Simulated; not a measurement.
**Geometry relaxation of SiH$_{3}$F**

- system: SiH$_{3}$F
- method: RKS PBE0-D4/def2-TZVP

Figures and captions count atoms from 1; the log counts them from 0 in places.

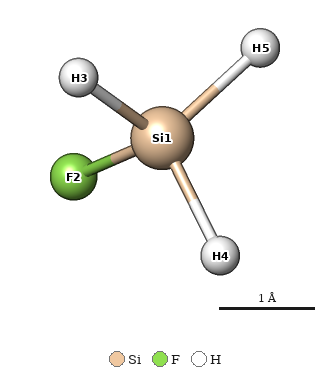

*The starting structure (ball-and-stick view, seen at a tilt; atoms are numbered from 1 in the order of the input).*

**Summary**

- outcome: converged
- total energy: −10640.1881 eV
- mean-field energy: −10640.1497 eV
- dispersion energy: −0.0384 eV
- SCF solution under orbital rotations: stable
- largest force (length of the vector) at the end: 0.004 eV/Å
- dipole moment: 1.27 D
- hardware: 4 CPU threads, shared host
- wall time: 1.8 s (CPU time 4.7 s)
- peak memory: 1.2 GiB

**The input**
```yaml
crystal:
  periodic: [false, false, false]
  atoms:
    - {symbol: Si, position_ang: [3.252128, -0.556453, 0.143455]}
    - {symbol: F, position_ang: [2.649964, 0.414350, -0.993137]}
    - {symbol: H, position_ang: [4.579050, -1.009679, -0.336216]}
    - {symbol: H, position_ang: [3.379508, 0.226269, 1.392680]}
    - {symbol: H, position_ang: [2.334845, -1.704491, 0.316241]}
basis:
  gaussian: {orbitals: def2-TZVP}
hamiltonian: {xc: pbe0, dispersion: d4}
relax: {f_tol: 0.005, max_steps: 200}
```

Launch command:
```bash
dft run in.yaml --threads 4 --pin off --events-out ev --progress --plain --max-ram 46080MiB --backend cpu
```

**Output**
```
Functional definition: PBE0
  name "PBE0"
  cite "Adamo & Barone, J. Chem. Phys. 110, 6158 (1999) doi:10.1063/1.478522"
  cite "Perdew, Burke & Ernzerhof, Phys. Rev. Lett. 77, 3865 (1996) doi:10.1103/PhysRevLett.77.3865"
  parent pbe
  parameter a = 0.25
  parameter kappa = 0.804
  parameter beta = 0.06672455060314922
  exchange = (1 - a)*pbe_x(kappa = kappa, mu = beta*pi^2/3) + a*exact_x
  correlation = pbe_c(beta = beta)
556 factors; their error is unknown
mean field evaluation 1: about -10638.8598 eV, gradient 3.0e1 eV
mean field evaluation 2: about -10637.1859 eV, gradient 4.7e1 eV
mean field evaluation 4: about -10640.1016 eV, gradient 4.5e-1 eV
mean field evaluation 8: about -10640.1459 eV, gradient 3.5e-3 eV
mean field -10640.14590809 eV, -391.0181499723 hartree, gradient 4.5e-5 eV, S^2 0.000000; 0 other end points of the search recorded, 0 dependent functions left out
the calculation of the forces begins
reference -10640.14593249 eV, -391.0181508690 hartree; 13, 13 occupied and 73, 73 virtual orbitals, 556 factors
relax step   1: F+E_penalty+E_count = -10640.18431756 eV  Δ(F+E_penalty+E_count) = +0.000e0 eV  max|allowed force component| = 3.983e-1 eV/Å  Δτ_max = 0.0000 Å  (20 SCF iters, accepted)
these checks for a lower state are left out or cut short: starts, cluster_reference, orbital_swaps, neighbouring_geometries, increment
556 factors; their error is unknown
mean field evaluation 16: about -10640.1487 eV, gradient 2.2e-5 eV
mean field -10640.14865088 eV, -391.0182507681 hartree, gradient 1.8e-5 eV, S^2 0.000000; 0 other end points of the search recorded, 0 dependent functions left out
the calculation of the forces begins
reference -10640.14867528 eV, -391.0182516649 hartree; 13, 13 occupied and 73, 73 virtual orbitals, 556 factors
relax step   2: F+E_penalty+E_count = -10640.18707756 eV  Δ(F+E_penalty+E_count) = -2.760e-3 eV  max|allowed force component| = 1.850e-1 eV/Å  Δτ_max = 0.0102 Å  (24 SCF iters, accepted)
these checks for a lower state are left out or cut short: starts, cluster_reference, orbital_swaps, neighbouring_geometries, increment
556 factors; their error is unknown
mean field -10640.14951364 eV, -391.0182824738 hartree, gradient 1.8e-5 eV, S^2 0.000000; 0 other end points of the search recorded, 0 dependent functions left out
the calculation of the forces begins
reference -10640.14953802 eV, -391.0182833698 hartree; 13, 13 occupied and 73, 73 virtual orbitals, 556 factors
relax step   3: F+E_penalty+E_count = -10640.18795923 eV  Δ(F+E_penalty+E_count) = -8.817e-4 eV  max|allowed force component| = 6.087e-2 eV/Å  Δτ_max = 0.0074 Å  (25 SCF iters, accepted)
these checks for a lower state are left out or cut short: starts, cluster_reference, orbital_swaps, neighbouring_geometries, increment
556 factors; their error is unknown
mean field evaluation 32: about -10640.1497 eV, gradient 7.3e-6 eV
mean field -10640.14967704 eV, -391.0182884786 hartree, gradient 7.3e-6 eV, S^2 0.000000; 0 other end points of the search recorded, 0 dependent functions left out
the calculation of the forces begins
reference -10640.14970143 eV, -391.0182893749 hartree; 13, 13 occupied and 73, 73 virtual orbitals, 556 factors
relax step   4: F+E_penalty+E_count = -10640.18812281 eV  Δ(F+E_penalty+E_count) = -1.636e-4 eV  max|allowed force component| = 2.785e-3 eV/Å  Δτ_max = 0.0034 Å  (20 SCF iters, accepted)
```

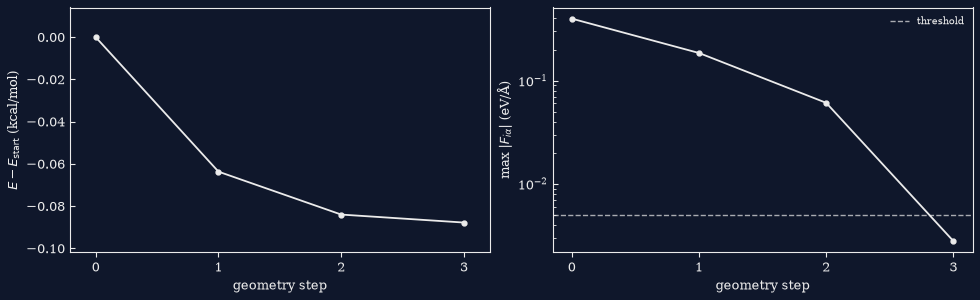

*Progress of the relaxation, step by step (the first geometry is step 0 here and step 1 in the log).*

After 3 geometry steps the energy has fallen by 0.09 kcal/mol. Largest force component: 0.4 eV/Å at the start, 0.0028 eV/Å at the end. Si1 moves most after the best rigid fit: 0.012 Å. By element the largest moves are Si 0.012 Å, H 0.011 Å, F 0.010 Å. Distances before and after: Si1–F2 1.611 → 1.600 Å. (Atoms are counted from 1 in the order of the input.)

```
556 factors; their error is unknown
mean field -10640.14967704 eV, -391.0182884786 hartree, gradient 7.0e-6 eV, S^2 0.000000; 1 other end points of the search recorded, 0 dependent functions left out
the calculation of the forces begins
reference -10640.14970143 eV, -391.0182893749 hartree; 13, 13 occupied and 73, 73 virtual orbitals, 556 factors
Total energy: -10640.18814720 eV, -391.0197022311 hartree
Atom 0 at     3.254612    -0.550305     0.132938 Å, force    -0.002525     0.002271    -0.002078 eV/Å
Atom 1 at     2.640920     0.411780    -0.988462 Å, force     0.000841    -0.000674     0.000772 eV/Å
Atom 2 at     4.583839    -1.014833    -0.328032 Å, force     0.002785    -0.000910    -0.001208 eV/Å
Atom 3 at     3.380203     0.221743     1.391307 Å, force    -0.000090     0.000738     0.001784 eV/Å
Atom 4 at     2.335921    -1.698389     0.315272 Å, force    -0.001011    -0.001425     0.000729 eV/Å
Dipole moment:     0.101425    -0.158965     0.185291 e Å
```

**Trajectory as extended XYZ (Å, eV, eV/Å), 4 frames, from step=1 to step=4**
```
5
Properties=species:S:1:pos:R:3:forces:R:3 step=1 energy=-10640.18432
Si    3.2521   -0.5565    0.1435   -0.0356   0.2760  -0.3983
F     2.6500    0.4143   -0.9931    0.0685  -0.2131   0.2682
H     4.5790   -1.0097   -0.3362    0.0054  -0.0366   0.0607
H     3.3795    0.2263    1.3927   -0.0101  -0.0146   0.0447
H     2.3348   -1.7045    0.3162   -0.0282  -0.0116   0.0247
5
Properties=species:S:1:pos:R:3:forces:R:3 step=2 energy=-10640.18708
Si    3.2567   -0.5528    0.1351   -0.0965   0.1613  -0.1850
F     2.6417    0.4146   -0.9918    0.0857  -0.1467   0.1681
H     4.5851   -1.0146   -0.3318   -0.0039  -0.0038   0.0161
H     3.3765    0.2204    1.3925    0.0174   0.0060   0.0091
H     2.3355   -1.6976    0.3190   -0.0027  -0.0167  -0.0082
5
Properties=species:S:1:pos:R:3:forces:R:3 step=3 energy=-10640.18796
Si    3.2550   -0.5509    0.1337    0.0163  -0.0249   0.0287
F     2.6424    0.4098   -0.9861   -0.0338   0.0523  -0.0609
H     4.5832   -1.0139   -0.3292    0.0177  -0.0111   0.0029
H     3.3794    0.2225    1.3903    0.0056   0.0021   0.0205
H     2.3354   -1.6974    0.3145   -0.0058  -0.0184   0.0088
5
Properties=species:S:1:pos:R:3:forces:R:3 step=4 energy=-10640.18812
Si    3.2546   -0.5503    0.1329   -0.0025   0.0023  -0.0021
F     2.6409    0.4118   -0.9885    0.0008  -0.0007   0.0008
H     4.5838   -1.0148   -0.3280    0.0028  -0.0009  -0.0012
H     3.3802    0.2217    1.3913   -0.0001   0.0007   0.0018
H     2.3359   -1.6984    0.3153   -0.0010  -0.0014   0.0007
```

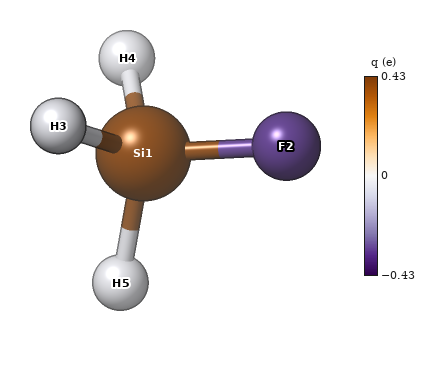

*Mulliken charges, as the colour of each atom (ball-and-stick view, seen at a tilt; atoms are numbered from 1 in the order of the input; Mulliken charges depend strongly on the basis).*

By element: Si +0.41, F −0.32 and H −0.03 e.

Hardware: 4 threads of AMD EPYC 7R13. The machine was shared, and the program was a development build.
